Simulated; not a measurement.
# Monolayer HfSeS: simulated STM

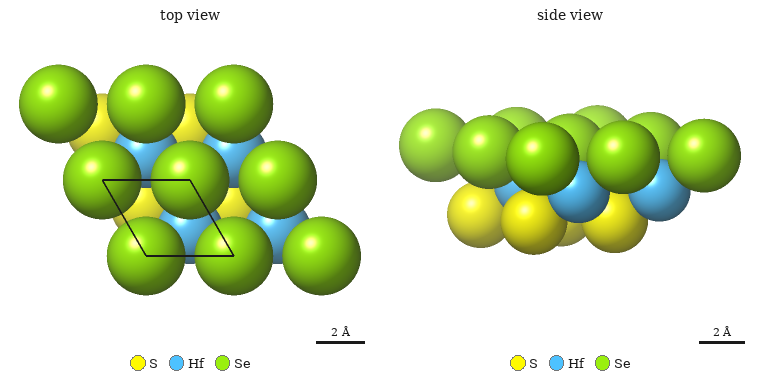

The relaxed structure from above and from the side.

Theory: DFT PBE+D3(BJ), scalar-relativistic, plane waves, PAW. Cutoff 420 eV, 33 × 33 k-points, Gaussian smearing 0.05 eV, dipole correction. No spin polarisation. Spin–orbit coupling is left out; with Hf it can shift levels and gaps.

Tersoff–Hamann simulation (s-wave tip); biases are sample biases. Zero bias is put in the middle of the gap by convention. Bias windows are sharp sums over the levels of the k mesh.

```
S Hf Se
1.0
     3.67593    0.00000    0.00000
    -1.83796    3.18345    0.00000
     0.00000    0.00000   21.03673
S Hf Se
1 1 1
Direct
  0.33333 0.66667 0.42782
  0.66667 0.33333 0.49440
  0.00000 0.00000 0.57218
```

The last single point, restarted from the relaxation's density, took 3 min on 1 thread of Arm Neoverse N1 (shared host), peak memory 0.81 GiB.

### 1. One image

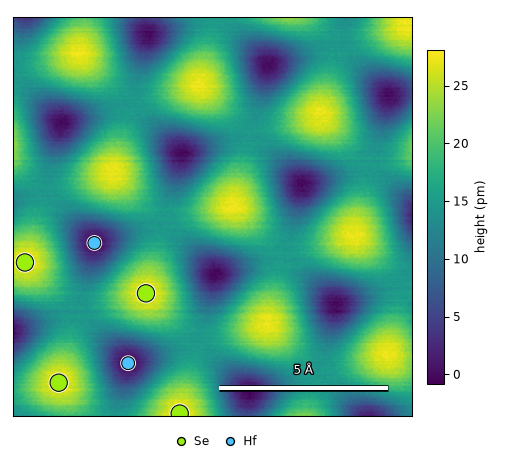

Constant-current image at a set point of 5.9 × 10⁻⁷ e/Å³ of this surface, sample bias +1.00 V. The atoms seen from above are drawn over one corner (deeper ones smaller). Noise was added to mimic a scan.

**What lies under the maxima and minima of this image?**

The brightest spots lie over the top Se atoms; the darkest points are over the sites above the Hf atoms 1.6 Å below the top plane. The corrugation is 27 pm at a mean tip height of 4.5 Å.

### 2. Approach curves

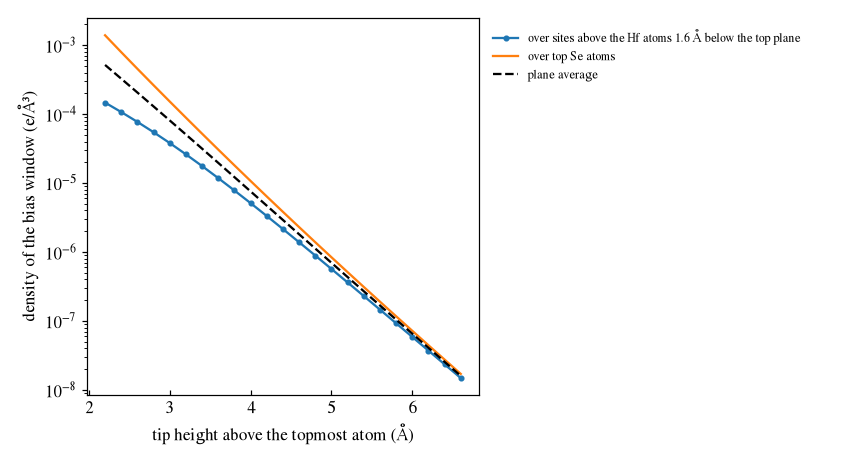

Approach curves over this surface at a sample bias of +1.60 V.

**How fast does the current decay, and what apparent barrier height does that imply?**

Near 4 Å the plane average falls as exp(−2.38 z/Å), a factor of 11 per ångström, which gives an apparent barrier of 5.4 eV (0.952 eV Å² times the slope squared). The vacuum level lies 5.36 eV above zero bias. The upper edge of the window lies 3.76 eV under it. The apparent barrier is well above 3.76 eV. At 4 Å the 0.60 eV of states nearest the upper edge carry 72 % of the density. The value exceeds even the 4.99 eV between the vacuum level and the deepest states of the window, so their depth alone doesn't explain it. States away from the zone centre decay faster, since their momentum along the surface adds to the barrier, and that may account for the rest.

### 3. States by depth

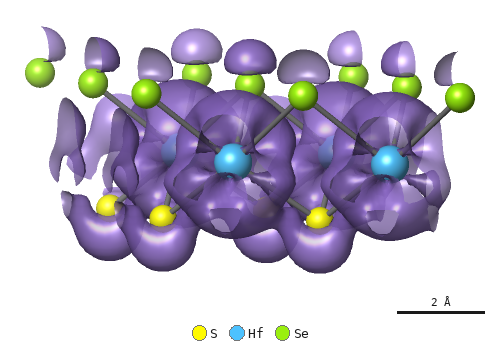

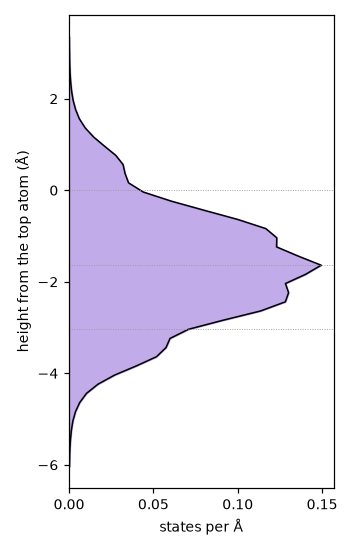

Density of all states between +0.65 and +1.00 eV (zero: the middle of the gap) of this surface: purple isosurface at 7.9 × 10⁻³ e/Å³, seen from the side, and the full density summed over planes, the part near the nuclei included (dotted lines mark the atomic planes).

The first picture shows the smooth PAW orbitals' density alone; the shares below count all of it.

**How is this energy window spread over the atomic planes?**

The window holds 0.44 states per cell. Shares by plane (space cut midway between planes), top to bottom: Se 25 %, Hf 44 %, S 31 %; the outer planes' shares include the vacuum, and density in a gap between layers is shared out between the planes on either side.
